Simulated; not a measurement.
No²⁺: atomic calculation

No²⁺ (Z = 102, 100 electrons) in the configuration [Rn] 5f14. Computed at this level: scalar-relativistic Kohn-Sham, exchange-only r2SCAN, spin-unpolarised, spherical densities, finite nucleus (the in-house radial solver).

The input:
```
Z 102
configuration [Rn] 5f14
relativity scalar-relativistic
functional r2scan,
spin unpolarised
nucleus finite rms 5.8989 fm
c 137.035999084
```

Energies in input and log are in hartree, lengths in bohr (the nuclear radius in fm).

Hardware: 1 thread of Arm Neoverse V2, 95 GiB of memory available, shared host.

The run was one of a batch that the task file lists, launched with:
```bash
python <driver script> task.json out
```

The program's output:
```
1s      1   2.0000       -5516.47680912
2s      1   2.0000       -1076.68790610
2p      1   6.0000        -857.05648411
3s      1   2.0000        -281.39994306
3p      1   6.0000        -221.65632020
3d      1  10.0000        -177.81017959
4s      1   2.0000         -76.41987719
4p      1   6.0000         -56.94044524
4d      1  10.0000         -40.13519808
4f      1  14.0000         -23.38507357
5s      1   2.0000         -18.06457166
5p      1   6.0000         -11.83250857
5d      1  10.0000          -6.01066806
5f      1  14.0000          -0.71974285
6s      1   2.0000          -2.90379937
6p      1   6.0000          -1.48299979
Etot -36538.799738070775
Ekin 45165.133593448845
Encl -94493.27563487215
Eh 13354.008963340995
Exc -564.6666599884668
err 7.158230668106736e-06
it 13
```

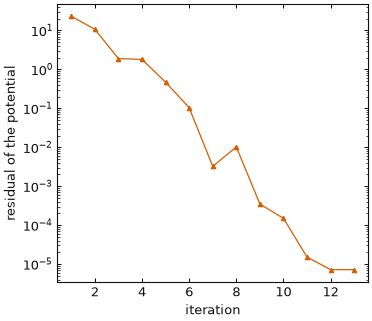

Fig. 1: Convergence: residual of the potential against the iteration. The residual comes down, with one marked jump up, by a factor of about 3, at step 8. It goes from 23 to 7.2×10⁻⁶ in 13 steps.

Orbitals:

| orbital | occupation | energy (eV) | ⟨r⟩ (bohr) | outer maximum (bohr) |
| --- | --- | --- | --- | --- |
| 1s | 2 | −150111.0 | 0.01161 | 0.00663 |
| 2s | 2 | −29298.2 | 0.04868 | 0.0408 |
| 2p | 6 | −23321.7 | 0.04691 | 0.0361 |
| 3s | 2 | −7657.3 | 0.1260 | 0.117 |
| 3p | 6 | −6031.6 | 0.1328 | 0.122 |
| 3d | 10 | −4838.5 | 0.1216 | 0.100 |
| 4s | 2 | −2079.5 | 0.2701 | 0.258 |
| 4p | 6 | −1549.4 | 0.2955 | 0.281 |
| 4d | 10 | −1092.1 | 0.3054 | 0.284 |
| 4f | 14 | −636.340 | 0.2946 | 0.243 |
| 5s | 2 | −491.562 | 0.5480 | 0.525 |
| 5p | 6 | −321.979 | 0.6226 | 0.589 |
| 5d | 10 | −163.559 | 0.7169 | 0.654 |
| 6s | 2 | −79.016 | 1.213 | 1.10 |
| 6p | 6 | −40.354 | 1.549 | 1.35 |
| 5f | 14 | −19.585 | 1.046 | 0.783 |

Slater integrals of the outer shells (hartree):

| integral | value |
| --- | --- |
| F0(5f,5f) | 0.8767 |
| F2(5f,5f) | 0.4292 |
| F4(5f,5f) | 0.2791 |
| F6(5f,5f) | 0.2046 |
| F0(5f,6p) | 0.6664 |
| F2(5f,6p) | 0.2817 |
| G2(5f,6p) | 0.1772 |
| G4(5f,6p) | 0.1307 |
| F0(5f,6s) | 0.7886 |
| G3(5f,6s) | 0.2357 |
| F0(5f,5d) | 1.0210 |
| F2(5f,5d) | 0.4885 |
| F4(5f,5d) | 0.3171 |
| G1(5f,5d) | 0.5887 |

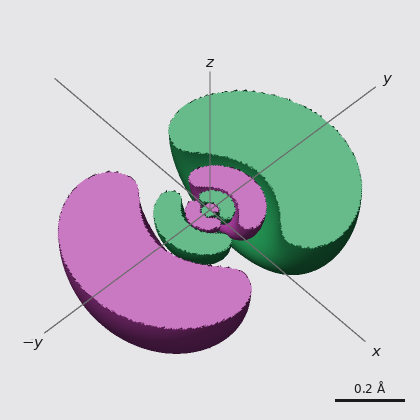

Fig. 2: One occupied orbital is shown. The surface of constant |ψ| that holds about 80 % of the electron is drawn, green where ψ is positive and pink where it is negative, with the half in front of the xy plane cut away and the cut face painted. The radial function comes from the spherical calculation and is multiplied by a real spherical harmonic; the overall sign is chosen so that the largest lobe of P(r) is positive; at the scalar-relativistic level it is the large component. It is 5p(y). It has the nodal plane xz and 3 radial nodes, at r = 0.0519, 0.148 and 0.346 bohr. The outermost maximum of P² lies at 0.589 bohr, ⟨r⟩ = 0.623 bohr, 90 % of the charge lies within 0.883 bohr, and the eigenvalue is −322.0 eV, with 6 electrons in the shell.

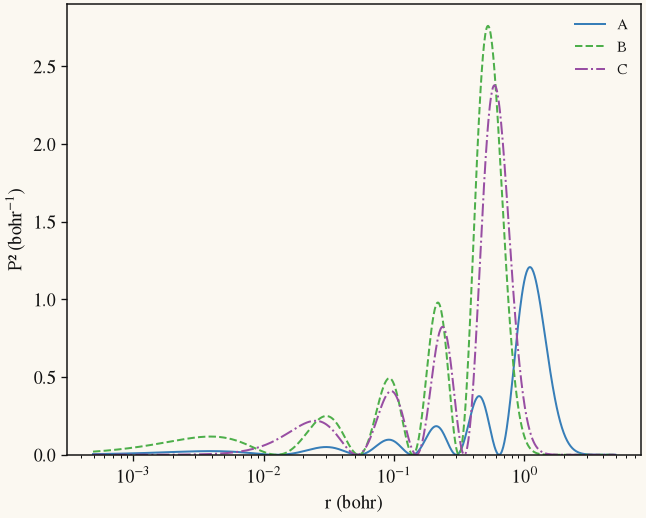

Fig. 3: The radial probability densities P² of 6s, 5s and 5p. A is 6s; B is 5s; C is 5p. 5s: outer maximum at 0.525 bohr, ⟨r⟩ = 0.548 bohr, 4 nodes, eigenvalue −491.6 eV; 5p: outer maximum at 0.589 bohr, ⟨r⟩ = 0.623 bohr, 3 nodes, eigenvalue −322.0 eV; 6s: outer maximum at 1.10 bohr, ⟨r⟩ = 1.21 bohr, 5 nodes, eigenvalue −79.0 eV.

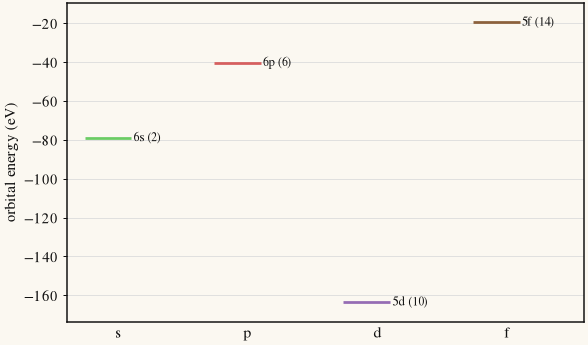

Fig. 4: The outer levels are drawn by angular momentum (occupations in brackets). The highest occupied level is 5f at −19.6 eV. The highest 3 occupied levels, from the top down, are 5f (−19.6 eV), 6p (−40.4 eV), 6s (−79.0 eV).

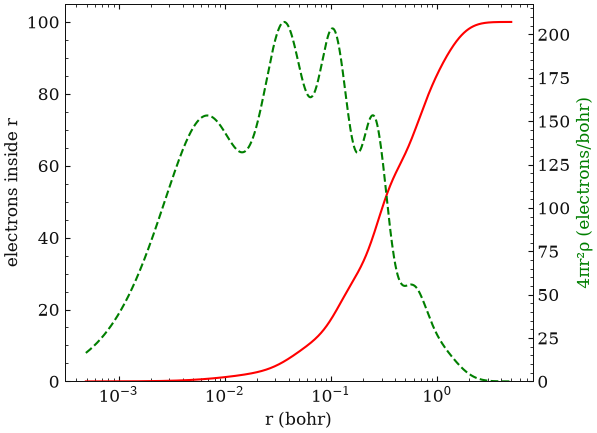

Fig. 5: The number of electrons inside radius r (solid) and the radial density 4πr²ρ (dashed). The count levels off at 100 electrons. Half of them lie within 0.318 bohr, 90 % within 1.21 bohr and 99 % within 2.27 bohr. The radial density has minima at 0.0145, 0.0642, 0.179 and 0.498 bohr, where the count stands at 1.8, 10.7, 30.3 and 63.2; these part the shells that the density resolves.

Key numbers:

```tsv
quantity	value
outcome	converged
total energy	−36538.7997 hartree
kinetic energy	45165.1336 hartree
electron–nucleus energy	−94493.2756 hartree
Hartree energy	13354.0090 hartree
exchange–correlation energy	−564.666660 hartree
radius at density 0.001 e/bohr³	3.42 bohr
SCF iterations	13
```

Cost: the run behind this took 0.15 s of wall time on one thread of Arm Neoverse V2. The machine was shared with other jobs.
